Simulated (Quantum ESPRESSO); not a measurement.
# Infrared spectrum of AlN from first principles

AlN (space group F4̄3m, No. 216), a = 4.333 Å. The modes were computed with LDA in Quantum ESPRESSO (a plane-wave cutoff of 1252 eV and 8 × 8 × 8 k-points), at the computed lattice constants. Each line is drawn with a width of 8 cm⁻¹, chosen for the plot; the lines are those of transverse modes, and the longitudinal ones of polar modes lie higher.

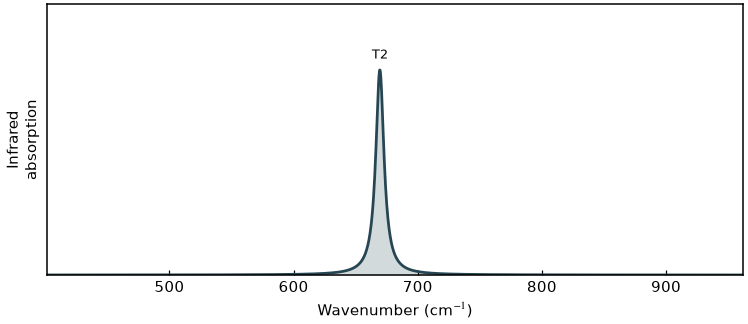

With two atoms in the primitive cell there are 3 optical modes. The two transverse ones lie at 669.5 cm⁻¹; the longitudinal one is lifted by its electric field.

AlN normally takes another structure (P6₃mc).

Measured cost of this study's runs, whether or not they are used above (LDA, AlN, 2 atoms, k-mesh 8×8×8, cutoff 92 Ry), on shared hosts:

| program | run | hardware | wall time |
| --- | --- | --- | --- |
| Quantum ESPRESSO's pw.x | SCF | 4 MPI ranks of Arm Neoverse V1 | 4.3 s |
| Quantum ESPRESSO's ph.x | phonons by linear response | 4 MPI ranks of Arm Neoverse V1 | 32 s |
| Quantum ESPRESSO's dynmat.x | zone-centre modes, IR and Raman | 1 thread of Arm Neoverse V1 | 0.47 s |

Each time is that of one step. Some steps read the files of earlier runs, which need not all be listed here.

[This study's Quantum ESPRESSO runs used version 7.5.]
